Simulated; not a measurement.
**C2H4FNS: inputs that go wrong**

Aim: try 3 inputs for C2H4FNS as typed, read how each ends, and find what has to change.

Program: an electronic-structure code, Gaussian basis. Level of theory: the settings change from run to run. These are calculated values, not measurements.

## Step 1: The relaxed structure

The structure was relaxed beforehand with PBE0-D4 in a triple-zeta def2 set.

SMILES `N/C=C(/F)S`, 9 atoms, charge 0, spin multiplicity 1.

Atoms are counted from 1 here; the program's logs count them from 0.

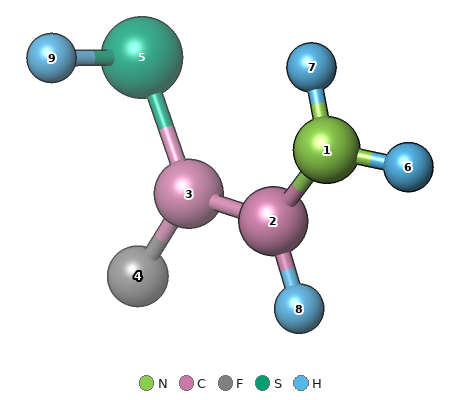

The structure; nitrogen green, carbon pink, fluorine grey, sulfur teal, hydrogen blue; atoms are numbered from 1 in the order of the file.

## Step 2: Input 1

in.yaml reads:

```yaml
crystal:
  periodic: [false, false, false]
  atoms:
    - {symbol: N, position_ang: [0.907337, 0.028544, 1.248632]}
    - {symbol: C, position_ang: [0.799483, -0.152634, -0.179103]}
    - {symbol: C, position_ang: [-0.370207, -0.020717, -0.940197]}
    - {symbol: F, position_ang: [-0.330635, -0.368335, -2.317189]}
    - {symbol: S, position_ang: [-1.950444, 0.642598, -0.315058]}
    - {symbol: H, position_ang: [1.838489, 0.393738, 1.590024]}
    - {symbol: H, position_ang: [0.076075, 0.513775, 1.693666]}
    - {symbol: H, position_ang: [1.744331, -0.501874, -0.711960]}
    - {symbol: H, position_ang: [-2.621609, -0.583812, -0.086664]}
basis:
  gaussian: {orbitals: "6-31G*"}
hamiltonian: {xc: {name: HF}}
correlation: {active_space: {window: {electrons: 3, orbitals: 2}}}
accuracy: high
output: {forces: true}
```

The run is started by

```console
dft run in.yaml --threads 2 --pin off --events-out ev --progress --plain --max-ram 4352MiB
```

Log:

```text
Functional definition: HF
  name "HF"
  cite "Fock, Z. Phys. 61, 126 (1930) doi:10.1007/BF01340294"
  parent pbe
  exchange = exact_x
  correlation = 0
1932 factors; integrals over basis functions are off by at most 3.8e-9 eV
mean field evaluation 1: about -17123.6632 eV, gradient 3.2e1 eV
mean field evaluation 2: about -17123.6711 eV, gradient 3.2e1 eV
mean field evaluation 4: about -17126.3415 eV, gradient 4.1e0 eV
mean field evaluation 8: about -17126.4119 eV, gradient 1.7e-1 eV
mean field -17126.41201006 eV, -629.3840326706 hartree, gradient 2.3e-8 eV, S^2 0.000000; 0 other end points of the search recorded, 0 dependent functions left out
reference -17126.41201006 eV, -629.3840326706 hartree; 24, 24 occupied and 63, 63 virtual orbitals, 1932 factors
Error: 3 electrons in 2 orbitals form no window around the highest filled level of the reference
```

Run time: 1.6 s. Hardware: 2 threads of Arm Neoverse V1, shared host.

**Diagnosis.** It ended in an error. The active space doesn't fit the electrons. Its coordinates are also moved off the relaxed structure. Cure: choose a window whose electrons and orbitals fit the reference.

## Step 3: Input 2

in.yaml reads:

```yaml
crystal:
  periodic: [false, false, false]
  atoms:
    - {symbol: N, position_ang: [0.864131, 0.027184, 1.189174]}
    - {symbol: C, position_ang: [0.761412, -0.145366, -0.170574]}
    - {symbol: C, position_ang: [-0.352578, -0.019731, -0.895426]}
    - {symbol: F, position_ang: [-0.314890, -0.350796, -2.206847]}
    - {symbol: S, position_ang: [-1.857565, 0.611998, -0.300055]}
    - {symbol: H, position_ang: [1.750942, 0.374988, 1.514308]}
    - {symbol: H, position_ang: [0.072453, 0.489309, 1.613015]}
    - {symbol: H, position_ang: [1.661268, -0.477975, -0.678057]}
    - {symbol: H, position_ang: [-2.496771, -0.556012, -0.082537]}
basis:
  gaussian: {orbitals: aug-cc-pVDZ, final_grid: {core_spheres: 8, valence_spheres: 7, degree: 23}}
total_charge: -3
magnetization: {spin_polarized: true, initial_magnetization: 1}
hamiltonian: {xc: {name: PBE0-DH}}
scf: {lower_state_search: full}
```

The command is unchanged.

Log:

```text
Functional definition: PBE0-DH
  name "PBE0-DH"
  cite "Brémond & Adamo, J. Chem. Phys. 135, 024106 (2011) doi:10.1063/1.3604569"
  cite "Perdew, Burke & Ernzerhof, Phys. Rev. Lett. 77, 3865 (1996) doi:10.1103/PhysRevLett.77.3865"
  parameter a = 1/2
  parameter c = 1/8
  exchange = (1 - a)*pbe_x + a*exact_x
  correlation = (1 - c)*pbe_c + c*(mp2_os + mp2_ss)
1532 factors; integrals over basis functions are off by at most 8.1e-4 eV
mean field evaluation 1: about -17019.3115 eV, gradient 1.3e2 eV
mean field evaluation 2: about -17021.1216 eV, gradient 1.3e2 eV
mean field evaluation 4: about -17106.2700 eV, gradient 8.4e1 eV
mean field evaluation 8: about -17155.9618 eV, gradient 4.6e0 eV
mean field evaluation 16: about -17157.3328 eV, gradient 2.0e-1 eV
mean field evaluation 32: about -17157.7471 eV, gradient 7.4e-4 eV
mean field evaluation 64: about -17157.7149 eV, gradient 2.5e-2 eV
mean field evaluation 96: about -17156.9345 eV, gradient 1.2e0 eV
mean field evaluation 128: about -17157.7233 eV, gradient 1.8e-4 eV
mean field evaluation 160: about -17157.4931 eV, gradient 1.2e0 eV
mean field evaluation 192: about -17131.1774 eV, gradient 4.8e1 eV
mean field evaluation 224: about -17146.0628 eV, gradient 2.0e1 eV
mean field evaluation 256: about -17063.5025 eV, gradient 9.1e1 eV
mean field evaluation 288: about -17066.2421 eV, gradient 8.2e1 eV
mean field evaluation 320: about -17157.3785 eV, gradient 4.2e-1 eV
Error: SIGTERM received: run cancelled behind 350 evaluations of the mean field
```

It took 91 s on 2 threads of Arm Neoverse V1, shared host.

**Diagnosis.** Time ran out. The charge is far from anything that the molecule holds. It asks for charge -3; the species has 0. Cure: type the charge that the molecule really has.

## Step 4: Input 3

in.yaml reads:

```yaml
crystal:
  periodic: [false, false, false]
  atoms:
    - {symbol: N, position_ang: [0.864131, 0.027184, 1.189174]}
    - {symbol: C, position_ang: [0.761412, -0.145366, -0.170574]}
    - {symbol: C, position_ang: [-0.352578, -0.019731, -0.895426]}
    - {symbol: F, position_ang: [-0.314890, -0.350796, -2.206847]}
    - {symbol: S, position_ang: [-1.857565, 0.611998, -0.300055]}
    - {symbol: H, position_ang: [1.750942, 0.374988, 1.514308]}
    - {symbol: H, position_ang: [0.072453, 0.489309, 1.613015]}
    - {symbol: H, position_ang: [1.661268, -0.477975, -0.678057]}
    - {symbol: H, position_ang: [-2.496771, -0.556012, -0.082537]}
basis:
  gaussian: {orbitals: x2c-TZVPPall, fitting: {mean_field: def2-universal-jkfit}}
total_charge: -2
magnetization: {spin_polarized: true, initial_magnetization: 0}
hamiltonian: {xc: {name: r2SCAN}, dispersion: d4}
accuracy: high
output: {forces: true}
```

The command is unchanged.

Log:

```text
Functional definition: r2SCAN
  name "r2SCAN"
  cite "Furness, Kaplan, Ning, Perdew & Sun, J. Phys. Chem. Lett. 11, 8208 (2020) doi:10.1021/acs.jpclett.0c02405"
  cite "Furness, Kaplan, Ning, Perdew & Sun, J. Phys. Chem. Lett. 11, 9248 (2020) doi:10.1021/acs.jpclett.0c03077"
  parent r2scan
  parameter k0 = 0.174
  parameter k1 = 0.065
  parameter a1 = 4.9479
  exchange = r2scan_x(k0 = k0, k1 = k1, a1 = a1)
  correlation = r2scan_c
504 factors; integrals over basis functions are off by at most 1.7e0 eV
mean field evaluation 1: about -17187.7805 eV, gradient 5.9e1 eV
mean field evaluation 2: about -17010.3392 eV, gradient 1.9e2 eV
mean field evaluation 4: about -17202.5421 eV, gradient 2.1e1 eV
mean field evaluation 8: about -17204.3176 eV, gradient 6.6e0 eV
mean field evaluation 16: about -17204.8965 eV, gradient 2.9e-5 eV
mean field evaluation 32: about -17174.3460 eV, gradient 7.5e1 eV
mean field evaluation 64: about -17205.4185 eV, gradient 6.3e-6 eV
mean field evaluation 96: about -17205.4185 eV, gradient 1.6e-4 eV
mean field evaluation 128: about -17203.2787 eV, gradient 3.3e0 eV
Error: SIGTERM received: run cancelled behind 129 evaluations of the mean field
```

It took 92 s on 2 threads of Arm Neoverse V1, shared host.

**Diagnosis.** Time ran out. The charge is far from anything that the molecule holds. It asks for charge -2; the species has 0. To mend it, type the charge that the molecule really has.

## Step 5: How the tries ended

| input | level | ended | cause | time |
| --- | --- | --- | --- | --- |
| 1 | HF/6-31G* | stopped by an error | the active space doesn't fit the electrons | 1.6 s |
| 2 | PBE0-DH/aug-cc-pVDZ | timeout | the charge is far from anything that the molecule holds | 91 s |
| 3 | r2SCAN/x2c-TZVPPall | timeout | the charge is far from anything that the molecule holds | 92 s |

1 stopped by an error, 2 timeout.
